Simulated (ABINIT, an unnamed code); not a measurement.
# SnS2 (P6_3mc): bands and cutoff in G0W0 with ABINIT

Aim: raise bands and screening cutoff together for SnS2 (P6_3mc) and follow gap and time.

Program: ABINIT 10.8.3. Level of theory: PBEsol and many-body steps on it, plane waves. Results are calculated unless marked as measured.

### Step 1. The structure

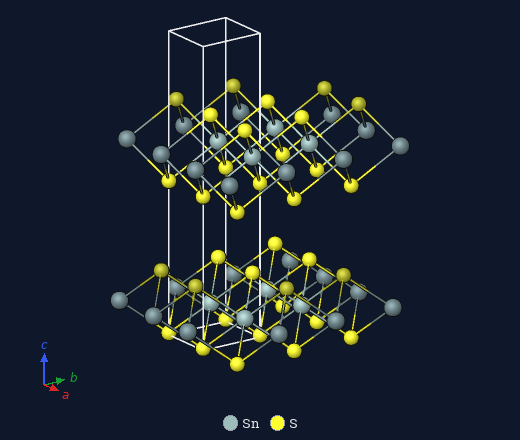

Start, viewed slightly off an axis; tin teal, sulfur yellow. 2×2×1 cells are drawn. Some periodic images of atoms are drawn too.

The cell and positions are those that the Materials Project relaxed with its own functionals (PBE, PBE+U or r2SCAN), kept fixed. This is not the form that SnS2 usually takes at ambient conditions.

### Step 2. Empty states on the mesh, 3×3×1 mesh, 765 bands

This step: ABINIT 10.8.3; DFT, PBEsol, plane waves, norm-conserving pseudopotentials.

The sums over transitions need many empty states on a uniform mesh; this step solves for them.

File run.abi:

```
acell 3*1.0 Angstrom
rprim 
  3.675846880480 -0.000000000020 0.000000000000
  -1.837923440222 3.183376778928 0.000000000000
  0.000000000000 0.000000000000 12.338948620000
ntypat 2
znucl 50 16
natom 6
typat 1 1 2 2 2 2
xred 
  0.333333333333 0.666666666667 0.625000000000
  0.666666666667 0.333333333333 0.125000000000
  0.666666666667 0.333333333333 0.743404120000
  0.333333333333 0.666666666667 0.243404120000
  0.000000000000 0.000000000000 0.006587810000
  0.000000000000 0.000000000000 0.506587810000
pp_dirpath "pseudos"
pseudos "Sn.upf, S.upf"
ecut 38
ngkpt 3 3 1
nshiftk 1
shiftk 0 0 0
kptopt 1
chksymbreak 0
iscf -2
irdden 1
istwfk *1
nband 765
nbdbuf 68
tolwfr 1e-09
nstep 60
prtvol 0
indata_prefix "in"
outdata_prefix "out"
tmpdata_prefix "tmp"
```

Launch:

```bash
OMP_NUM_THREADS=1 mpirun -n 8 abinit run.abi > log
```

Numbers of over 12 decimals in the logs are rounded to 6 here.

The log of the run:

```text
.Version 10.8.3 of ABINIT. v10.8.2 released Aug 2026.

 Symmetries : space group P6_3 m c (#186); Bravais hP (primitive hexag.)
[... echo of the input left out ...]
== DATASET  1 ==================================================================
-   mpi_nproc: 8, omp_nthreads: 1 (-1 if OMP is not activated)
-    --> not optimal distribution: autoparal keyword recommended in input file <--

--- !DatasetInfo
iteration_state: {dtset: 1, }
dimensions: {natom: 6, nkpt: 3, mband: 765, nsppol: 1, nspinor: 1, nspden: 1, mpw: 11033, }
cutoff_energies: {ecut:  38.0, pawecutdg:  -1.0, }
[...]
5.99765    5.99765    6.01516    6.04463    6.04467    6.06159    6.06168    6.06377
   6.06707    6.07010    6.07033    6.08284    6.08356    6.11671    6.12254    6.12330
   6.13023    6.13439    6.14501    6.15600    6.16878
 prteigrs : prtvol=0 or 1, do not print more k-points.

== END DATASET(S) ==============================================================
================================================================================

 -outvars: echo values of variables after computation  --------
            nband         765
             nkpt           3
          spgroup         186
 [... the other variables as echoed above ...]

 Calculation completed.
```

It took 27 min on 8 MPI ranks of Arm Neoverse N1, shared host; peak memory 1.3 GiB; 3.6 h of CPU time.

Numbers from this step:

```yaml
gap: 1.901 eV
k_of_the_valence_top: 0, 0, 0
k_of_the_conduction_bottom: 0.3333, 0, 0
least_direct_gap: 1.958 eV
k_points_computed: 3
lowest_point_of_the_top_converged_band_above_the_valence_top: 150.3094 eV
```

On this mesh the gap is 1.901 eV.

The density comes from a self-consistent run that is not shown.

### Step 3. Screening, 3×3×1 mesh, 116 bands, screening to 76.2 eV

The RPA dielectric matrix is built and inverted for each q.

This step: RPA screening on PBEsol, plane waves, norm-conserving pseudopotentials.

Edit run.abi of step 2 so:

```diff
@@ -24,10 +24,11 @@
 chksymbreak 0
-iscf -2
-irdden 1
 istwfk *1
-nband 765
-nbdbuf 68
-tolwfr 1e-09
-nstep 60
-prtvol 0
+occopt 1
+irdwfk 1
+optdriver 3
+nband 116
+ecuteps 2.8
+inclvkb 2
+awtr 1
+symchi 1
 indata_prefix "in"
```

The log of the run:

```text
.Version 10.8.3 of ABINIT. v10.8.2 released Aug 2026.

 Symmetries : space group P6_3 m c (#186); Bravais hP (primitive hexag.)
[... echo of the input left out ...]
== DATASET  1 ==================================================================
-   mpi_nproc: 8, omp_nthreads: 1 (-1 if OMP is not activated)

--- !DatasetInfo
iteration_state: {dtset: 1, }
dimensions: {natom: 6, nkpt: 3, mband: 116, nsppol: 1, nspinor: 1, nspden: 1, mpw: 11033, }
cutoff_energies: {ecut:  38.0, pawecutdg:  -1.0, }
electrons: {nelect:   6.80000000E+01, charge:   0.00000000E+00, occopt:   1.00000000E+00, tsmear:   1.00000000E-02, }

 SCREENING: Calculation of the susceptibility and dielectric matrices

 Based on a program developped by R.W. Godby, V. Olevano, G. Onida, and L. Reining.
 Incorporated in ABINIT by V. Olevano, G.-M. Rignanese, and M. Torrent.
.Using double precision arithmetic ; gwpc =  8

[... cell and pseudopotentials left out ...]
--------------------------------------------------------------------------------

 ==== K-mesh for the wavefunctions ====
 Number of points in the irreducible wedge :     3
[... list of points left out ...]
 Together with 12 symmetry operations and time-reversal symmetry
 yields     9 points in the full Brillouin Zone.

 ==== Q-mesh for the screening function ====
 Number of points in the irreducible wedge :     3
[... list of points left out ...]
 Together with 12 symmetry operations and time-reversal symmetry
 yields     9 points in the full Brillouin Zone.

 setmesh: FFT mesh size selected  =    24x   24x   90
          total number of points  =        51840

 vcoul_init : cutoff-mode = AUXILIARY_FUNCTION
 q-points for optical limit:   1
     1)      0.000010    0.000020    0.000030

- screening: taking advantage of time-reversal symmetry
- Maximum band index for partially occupied states nbvw = 34
- Remaining bands to be divided among processors   nbcw = 82
- Number of bands treated by each node ~10

 Number of electrons calculated from density =   68.0000; Expected =   68.0000
 average of density, n =  0.069789
 r_s =    1.5067
 omega_plasma =   25.4830 [eV]

 calculating chi0 at frequencies [eV] :
  1    0.000000E+00    0.000000E+00
  2    0.000000E+00    2.548296E+01

--------------------------------------------------------------------------------
  q-point number  1        q = ( 0.000000, 0.000000, 0.000000) [r.l.u.]
--------------------------------------------------------------------------------
[... chi0 elements left out ...]
 For q-point:  0.000010 0.000020 0.000030
  dielectric constant =  12.3385
  dielectric constant without local fields =  13.9086

  Average fulfillment of the sum rule on Im[epsilon] for q-point    1 :     46.85  [%]
[... wings left out ...]
  q-point number  2        q = ( 0.333333, 0.000000, 0.000000) [r.l.u.]
--------------------------------------------------------------------------------
[... chi0 elements left out ...]
  Average fulfillment of the sum rule on Im[epsilon] for q-point    2 :     45.10  [%]

 [... 1 further q-points ...]
```

The job ended after 38 s (8 MPI ranks; peak memory 2.2 GiB; 5.1 min of CPU time).

This step gave:

```yaml
eps_infinity_with_local_fields_on_this_mesh_along_the_program_s_q_direction: 12.34
the_same_without_local_fields: 13.91
plasma_frequency: 25.48 eV
plane_waves_in_the_screening_matrix: 227
```

Local fields lower ε∞ by 11 %. On a Γ-centred mesh this coarse the value itself is usually too large, while a short band sum pulls it down.

### Step 4. 116 bands, 76.2 eV

The self-energy is evaluated for the states that the input lists, and the levels follow from it, in one-shot runs by the linearised quasiparticle equation.

This step: G0W0 on PBEsol, plane waves, norm-conserving pseudopotentials.

Edit run.abi of step 3 so:

```diff
@@ -27,8 +27,17 @@
 irdwfk 1
-optdriver 3
+optdriver 4
 nband 116
+gwcalctyp 0
+ecutsigx 38
+symsigma 1
+nkptgw 2
+kptgw 
+  0.0000000000 0.0000000000 0.0000000000
+  0.3333333333 0.0000000000 0.0000000000
+bdgw 
+  32 36
+  33 36
 ecuteps 2.8
-inclvkb 2
-awtr 1
-symchi 1
+irdscr 1
+ppmodel 1
 indata_prefix "in"
```

The log of the run:

```text
.Version 10.8.3 of ABINIT. v10.8.2 released Aug 2026.

 Symmetries : space group P6_3 m c (#186); Bravais hP (primitive hexag.)
[... echo of the input left out ...]
== DATASET  1 ==================================================================
-   mpi_nproc: 8, omp_nthreads: 1 (-1 if OMP is not activated)

--- !DatasetInfo
iteration_state: {dtset: 1, }
dimensions: {natom: 6, nkpt: 3, mband: 116, nsppol: 1, nspinor: 1, nspden: 1, mpw: 11033, }
cutoff_energies: {ecut:  38.0, pawecutdg:  -1.0, }
electrons: {nelect:   6.80000000E+01, charge:   0.00000000E+00, occopt:   1.00000000E+00, tsmear:   1.00000000E-02, }

 SIGMA: Calculation of the GW corrections

 Based on a program developped by R.W. Godby, V. Olevano, G. Onida, and L. Reining.
 Incorporated in ABINIT by V. Olevano, G.-M. Rignanese, and M. Torrent.
.Using double precision arithmetic ; gwpc =  8

[... cell and pseudopotentials left out ...]
--------------------------------------------------------------------------------

 ==== K-mesh for the wavefunctions ====
 Number of points in the irreducible wedge :     3
[... list of points left out ...]
 Together with 12 symmetry operations and time-reversal symmetry
 yields     9 points in the full Brillouin Zone.

 ==== Q-mesh for screening function ====
 Number of points in the irreducible wedge :     3
[... list of points left out ...]
 Together with 12 symmetry operations and time-reversal symmetry
 yields     9 points in the full Brillouin Zone.

 vcoul_init : cutoff-mode = AUXILIARY_FUNCTION
 q-points for optical limit:   1
     1)      0.000010    0.000020    0.000030
 setmesh: FFT mesh size selected  =    45x   45x  144
          total number of points  =       291600

 Number of electrons calculated from density =   68.0000; Expected =   68.0000
 average of density, n =  0.069789
 r_s =    1.5067
 omega_plasma =   25.4830 [eV]

 === KS Band Gaps ===
  >>>> For spin  1
   Minimum direct gap =   1.9581 [eV], located at k-point      :   0.0000  0.0000  0.0000
   Fundamental gap    =   1.9007 [eV], Top of valence bands at :   0.0000  0.0000  0.0000
                                       Bottom of conduction at :   0.3333  0.0000  0.0000
 SIGMA fundamental parameters:
 PLASMON POLE MODEL  1
 number of plane-waves for SigmaX                11033
 number of plane-waves for SigmaC and W            227
 number of plane-waves for wavefunctions         11033
 number of bands                                   116
 number of independent spin polarizations            1
 number of spinorial components                      1
 number of k-points in IBZ                           3
 number of q-points in IBZ                           3
 number of symmetry operations                      12
 number of k-points in BZ                            9
 number of q-points in BZ                            9
 number of frequencies for dSigma/dE                 9
 frequency step for dSigma/dE [eV]                0.25
 number of omega for Sigma on real axis              0
 max omega for Sigma on real axis  [eV]           0.00
 zcut for avoiding poles [eV]                     0.10

 EPSILON^-1 parameters (SCR file):
 dimension of the eps^-1 matrix on file            227
 dimension of the eps^-1 matrix used               227
 number of plane-waves for wavefunctions         11033
 number of bands                                   116
 number of q-points in IBZ                           3
 number of frequencies                               2
 number of real frequencies                          1
 number of imag frequencies                          1

 matrix elements of self-energy operator (all in [eV])

 Perturbative Calculation

--- !SelfEnergy_ee
iteration_state: {dtset: 1, }
kpoint     : [   0.000,    0.000,    0.000, ]
spin       : 1
KS_gap     :    1.958
QP_gap     :    3.070
Delta_QP_KS:    1.112
data: !SigmaeeData |
     Band     E0 <VxcDFT>   SigX SigC(E0)      Z dSigC/dE  Sig(E)    E-E0       E
       32   3.733 -13.600 -16.567   2.702   0.770  -0.298 -13.804  -0.204   3.530
       33   3.733 -13.600 -16.567   2.702   0.770  -0.298 -13.804  -0.204   3.530
       34   3.833 -13.191 -16.329   2.802   0.769  -0.300 -13.450  -0.259   3.574
       35   5.791 -12.841  -8.712  -3.059   0.798  -0.254 -11.987   0.853   6.644
       36   6.769 -13.733  -9.378  -3.125   0.791  -0.265 -12.760   0.972   7.741

--- !SelfEnergy_ee
iteration_state: {dtset: 1, }
kpoint     : [   0.333,    0.000,    0.000, ]
spin       : 1
KS_gap     :    1.982
QP_gap     :    3.055
Delta_QP_KS:    1.073
data: !SigmaeeData |
     Band     E0 <VxcDFT>   SigX SigC(E0)      Z dSigC/dE  Sig(E)    E-E0       E
       33   3.705 -13.124 -16.233   2.751   0.770  -0.299 -13.400  -0.275   3.430
       34   3.752 -13.474 -16.427   2.677   0.770  -0.299 -13.686  -0.213   3.539
       35   5.733 -12.635  -8.694  -2.857   0.794  -0.259 -11.774   0.861   6.594
       36   5.996 -12.763  -8.698  -2.942   0.794  -0.260 -11.872   0.891   6.887

== END DATASET(S) ==============================================================
================================================================================

 -outvars: echo values of variables after computation  --------
           etotal      0.0000000000E+00
            nband         116
             nkpt           3
          spgroup         186
 [... the other variables as echoed above ...]

 Calculation completed.
```

It took 13 s on 8 MPI ranks; peak memory 2.1 GiB; 1.7 min of CPU time.

This step gave:

```yaml
g0w0_gap_on_the_points_computed: 3.020 eV
starting_gap_on_the_mesh: 1.901 eV
k_of_the_valence_top: 0, 0, 0
k_of_the_conduction_bottom: 0.3333, 0, 0
z_at_the_valence_top: 0.769
z_at_the_conduction_bottom: 0.794
least_direct_g0w0_gap_on_the_computed_points: 3.055 eV
```

The gap on the mesh goes from 1.90 eV to 3.02 eV, a correction of +1.12 eV.

### Step 5. Screening, 3×3×1 mesh, 304 bands, screening to 141.5 eV

This step: RPA screening on PBEsol, plane waves, norm-conserving pseudopotentials.

Edit run.abi of step 4 so:

```diff
@@ -27,17 +27,8 @@
 irdwfk 1
-optdriver 4
-nband 116
-gwcalctyp 0
-ecutsigx 38
-symsigma 1
-nkptgw 2
-kptgw 
-  0.0000000000 0.0000000000 0.0000000000
-  0.3333333333 0.0000000000 0.0000000000
-bdgw 
-  32 36
-  33 36
-ecuteps 2.8
-irdscr 1
-ppmodel 1
+optdriver 3
+nband 304
+ecuteps 5.2
+inclvkb 2
+awtr 1
+symchi 1
 indata_prefix "in"
```

The log of the run:

```text
.Version 10.8.3 of ABINIT. v10.8.2 released Aug 2026.

 Symmetries : space group P6_3 m c (#186); Bravais hP (primitive hexag.)
[... echo of the input left out ...]
== DATASET  1 ==================================================================
-   mpi_nproc: 8, omp_nthreads: 1 (-1 if OMP is not activated)

--- !DatasetInfo
iteration_state: {dtset: 1, }
dimensions: {natom: 6, nkpt: 3, mband: 304, nsppol: 1, nspinor: 1, nspden: 1, mpw: 11033, }
cutoff_energies: {ecut:  38.0, pawecutdg:  -1.0, }
electrons: {nelect:   6.80000000E+01, charge:   0.00000000E+00, occopt:   1.00000000E+00, tsmear:   1.00000000E-02, }

 SCREENING: Calculation of the susceptibility and dielectric matrices

 Based on a program developped by R.W. Godby, V. Olevano, G. Onida, and L. Reining.
 Incorporated in ABINIT by V. Olevano, G.-M. Rignanese, and M. Torrent.
.Using double precision arithmetic ; gwpc =  8

[... cell and pseudopotentials left out ...]
--------------------------------------------------------------------------------

 ==== K-mesh for the wavefunctions ====
 Number of points in the irreducible wedge :     3
[... list of points left out ...]
 Together with 12 symmetry operations and time-reversal symmetry
 yields     9 points in the full Brillouin Zone.

 ==== Q-mesh for the screening function ====
 Number of points in the irreducible wedge :     3
[... list of points left out ...]
 Together with 12 symmetry operations and time-reversal symmetry
 yields     9 points in the full Brillouin Zone.

 setmesh: FFT mesh size selected  =    24x   24x   90
          total number of points  =        51840

 vcoul_init : cutoff-mode = AUXILIARY_FUNCTION
 q-points for optical limit:   1
     1)      0.000010    0.000020    0.000030

- screening: taking advantage of time-reversal symmetry
- Maximum band index for partially occupied states nbvw = 34
- Remaining bands to be divided among processors   nbcw = 270
- Number of bands treated by each node ~33

 Number of electrons calculated from density =   68.0000; Expected =   68.0000
 average of density, n =  0.069789
 r_s =    1.5067
 omega_plasma =   25.4830 [eV]

 calculating chi0 at frequencies [eV] :
  1    0.000000E+00    0.000000E+00
  2    0.000000E+00    2.548296E+01

--------------------------------------------------------------------------------
  q-point number  1        q = ( 0.000000, 0.000000, 0.000000) [r.l.u.]
--------------------------------------------------------------------------------
[... chi0 elements left out ...]
 For q-point:  0.000010 0.000020 0.000030
  dielectric constant =  12.3486
  dielectric constant without local fields =  13.9419

  Average fulfillment of the sum rule on Im[epsilon] for q-point    1 :     73.71  [%]
[... wings left out ...]
  q-point number  2        q = ( 0.333333, 0.000000, 0.000000) [r.l.u.]
--------------------------------------------------------------------------------
[... chi0 elements left out ...]
  Average fulfillment of the sum rule on Im[epsilon] for q-point    2 :     72.39  [%]

 [... 1 further q-points ...]
```

It took 2.1 min on 8 MPI ranks; peak memory 2.8 GiB.

Numbers from this step:

```
ε∞ with local fields, on this mesh, along the program's q direction : 12.35
the same without local fields                                       : 13.94
plasma frequency                                                    : 25.48 eV
plane waves in the screening matrix                                 : 575
```

[end of part 1 of 2]

[Paths, hosts, dates, memory and timing lines, banners, echoed tables and standing remarks are left out of the program output.]

[Logs are printed without paths, hosts, clocks, repeated set-up lines and the standing remarks that a program may print on its own settings, such as how far it seeks lower states.]

[Runs of the session that timed out or met a known fault of the program may be left out.]

[Hosts, paths, dates, database ids (printed as entryN), source tags and the programs' standing remarks are cut or masked in the printed files.]

[G0W0 gaps are taken among the corrected bands and points alone; a level outside them can change the order at an edge.]

[Where the unnamed code stands beside ABINIT at settings called matched, ABINIT's density can come from a denser mesh and the files from another edition; pairs whose starting gaps differed by over 0.03 eV were left out, so agreement reads better than it is.]
